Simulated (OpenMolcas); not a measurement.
# Run report: Ti³⁺, multiconfigurational calculation

Ti³⁺, among 4 point charges of −0.65 e at 1.73 Å, square (D4h), whose field is part of the energies. Computed at this level: state-averaged SS-CASPT2, IPEA shift 0.25, imaginary shift 0.1 hartree, closed shells 3s 3p correlated, active space 1 electron in the shell 3d, basis ANO-RCC-VTZP, DKH2 scalar Hamiltonian, spin-orbit coupling by RASSI with atomic mean-field integrals (OpenMolcas).

**The input**
```
&GATEWAY
Coord
1

Ti 0.0 0.0 0.0
Basis=ANO-RCC-VTZP
Group=XYZ
NoMove
AngMom=0.0 0.0 0.0
AMFI
XField
2 Angstrom 0
1.730000 0.000000 0.000000 -0.650000
0.000000 1.730000 0.000000 -0.650000
&SEWARD
&RASSCF
FileOrb=start.orb
Symmetry=1
Spin=2
nActEl=1 0 0
Inactive=3 6
Ras2=5 0
CIRoot=5 5 1
SDav=5
CIMx=300
Iter=120 100
PrWF=0.3
OrbListing=Nothing
MaxOrb=0
>>> COPY $Project.JobIph JOB001
&RASSI
NrOfJobIphs=1 5
1 2 3 4 5
IphNames
JOB001
EJob
SpinOrbit
DIPRint=1.0
SOCoupling=1000.0
Subsets=2
Property=9
'ANGMOM' 1 'ANGMOM' 2 'ANGMOM' 3 'MLTPL  1' 1 'MLTPL  1' 2 'MLTPL  1' 3
'AMFI' 1 'AMFI' 2 'AMFI' 3
SOProperty=3
'ANGMOM' 1 'ANGMOM' 2 'ANGMOM' 3
>>> COPY JOB001 $Project.JobIph
&CASPT2
Multistate=5 1 2 3 4 5
NoMult
Frozen=2 3
IPEA=0.25
Imaginary=0.1
MaxIter=60
WThr=0.0 0.3 0.05
PrWF=0.5
NoMix
```

The file start.orb holds starting orbitals from an earlier step. A driver script formed the levels outside the program, from RASSI's spin-orbit matrix and the CASPT2 energies (for multi-state variants, the effective Hamiltonian), averaged over the components of each term or state. The log and the time are those of the CASPT2 step.

Run as:
```bash
OMP_NUM_THREADS=1 MOLCAS_MEM=1689 MOLCAS_PROJECT=a pymolcas a.inp > a.log  # once for each step of the input, in one work folder
```

**The program's output (extracts)**
```
--- CASPT2 ---
Orbital specifications:
      -----------------------

      Symmetry species                           1   2
                                                ag  au
      Frozen orbitals                            2   3
      Inactive orbitals                          1   3
      Active orbitals                            5   0
      Secondary orbitals                        22  23
      Deleted orbitals                           0   0
      Number of basis functions                 30  29
Type of calculation                        SS-CASPT2
      Fock operator                              state-specific
      IPEA shift                                 0.25
      Real shift                                 0.00
      Imaginary shift                            0.10
      The input orbitals will be transformed to quasi-canonical
Reference energy:        -853.4889029763
      E2 (Non-variational):      -0.2687835324
      Shift correction:          -0.0000879425
      E2 (Variational):          -0.2688714749
      Total energy:            -853.7577744512
      Residual norm:              0.0000000440
      Reference weight:           0.95707
      Contributions to the CASPT2 correlation energy
      Active & Virtual Only:         -0.0000000001
      One Inactive Excited:          -0.0545370268
      Two Inactive Excited:          -0.2142465055
Reference energy:        -853.4848027501
      E2 (Non-variational):      -0.2689585441
      Shift correction:          -0.0000879740
      E2 (Variational):          -0.2690465180
      Total energy:            -853.7538492681
      Residual norm:              0.0000000478
      Reference weight:           0.95704
      Contributions to the CASPT2 correlation energy
      Active & Virtual Only:          0.0000000001
      One Inactive Excited:          -0.0549546794
      Two Inactive Excited:          -0.2140038648
::    CASPT2 Root  1     Total energy:   -853.75777445
::    CASPT2 Root  2     Total energy:   -853.75384927
::    CASPT2 Root  3     Total energy:   -853.75384563
::    CASPT2 Root  4     Total energy:   -853.73044407
::    CASPT2 Root  5     Total energy:   -853.71062849
```

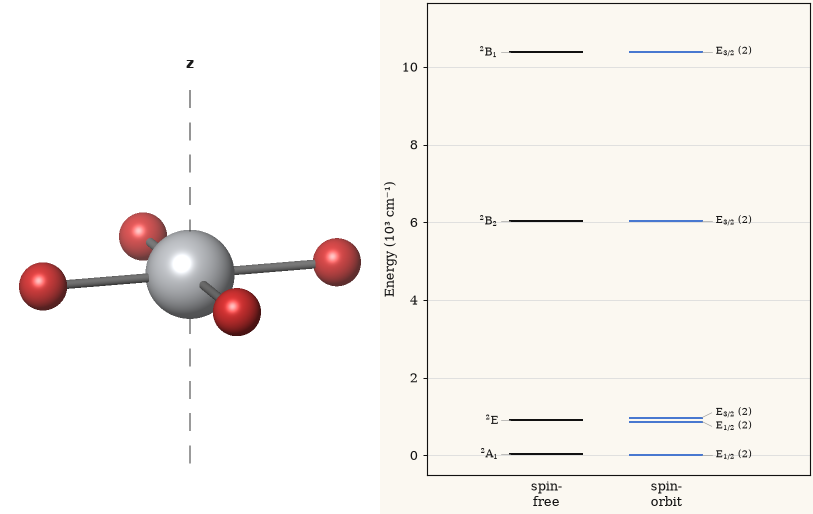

**Figure 1.** Ti³⁺ (3d) among 4 point charges of −0.65 e at 1.73 Å, arranged as: square (D4h), with its levels. Labels give the representation in O, Td, D4 or D3 as the site allows (double group for half-integer spin) where it could be assigned and, in brackets, the degeneracy; spin-free states, where drawn, share the zero of the spin-orbit levels. The ground level is E₁/₂, a Kramers doublet, 100 % from states of spin multiplicity 2. Its principal g values are 0.92, 0.92 and 1.91. The next level lies at 865 cm⁻¹ (E₁/₂). The lowest spin-free state is ²A₁, from the free-ion D term; of the same spin there follow at 862 cm⁻¹ (²E), 6,000 cm⁻¹ (²B₂) and 10,300 cm⁻¹ (²B₁) above it.

**Results in brief**

- outcome: converged
- energy of the lowest spin-free term: −853.75777 hartree
- energy of the lowest spin-orbit level: −853.75795 hartree
- CASPT2 correlation energy: −0.2689 hartree
- largest spread among components of a term: 0.8 cm⁻¹
- lowest reference weight: 0.957
- hardware: 1 thread of Intel Xeon (Sapphire Rapids), 360 GiB of memory available, shared host
- wall time: 0.92 s

**Remarks**

Caveats: point charges lack covalency, field too small at true ligand charges.
